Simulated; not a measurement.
Consider W.

```
CELL_PARAMETERS angstrom
1.87669 -1.87669 0.00000
1.87669 1.87669 0.00000
0.00000 0.00000 4.38020
ATOMIC_POSITIONS crystal
W 0.00000 0.00000 0.00000
W 0.50000 0.50000 0.50000
```

Space group I4/mmm; computed pressure about 6 GPa in this cell; PAW files of the earlier set (soft_1).

Theory: DFT LDA, scalar-relativistic, plane waves, PAW.

> What will maps of the valence pseudo-density and electron localisation function show?

W–W (2.65 Å): ρ at the midpoint is about 0.49 e/Å³; the ELF is about 0.40 at the midpoint.
W–W (2.88 Å): ρ is about 0.33 e/Å³ halfway; the ELF is about 0.35 at the midpoint.

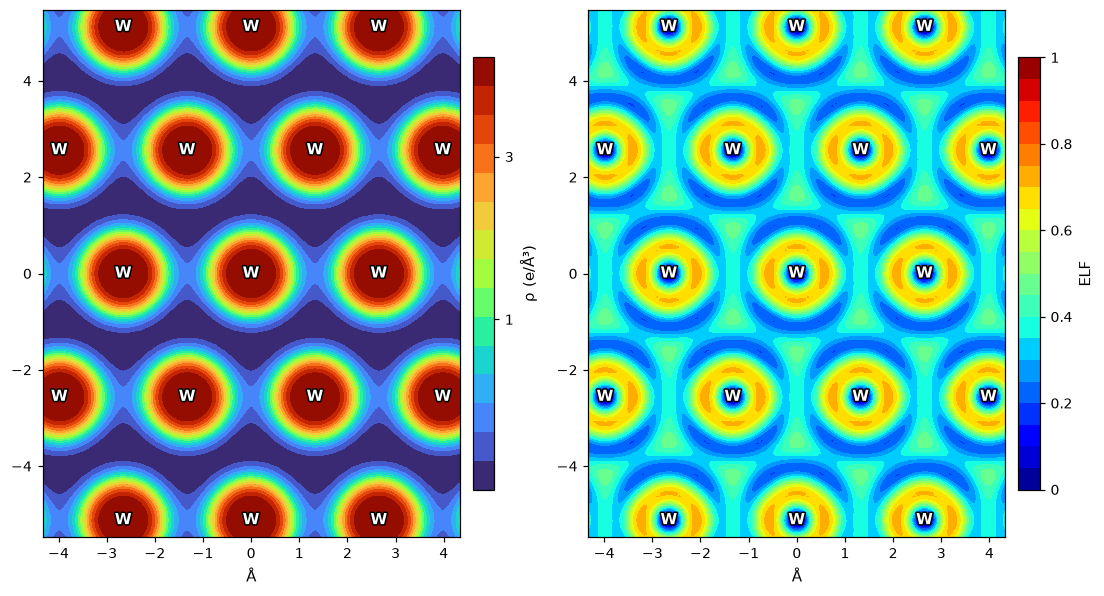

Computed valence pseudo-density and electron localisation function on the (011̄) plane of the conventional cell, in this order. 

The density is the valence pseudo-density of a PAW calculation; it isn't the true density close to the nuclei.

Cost: the LDA single point behind this took 4 s (wall time) on one thread of AMD EPYC 9R45 (Zen 5), with a peak memory of 0.42 GiB. The host was shared with other jobs. The program was a development build.
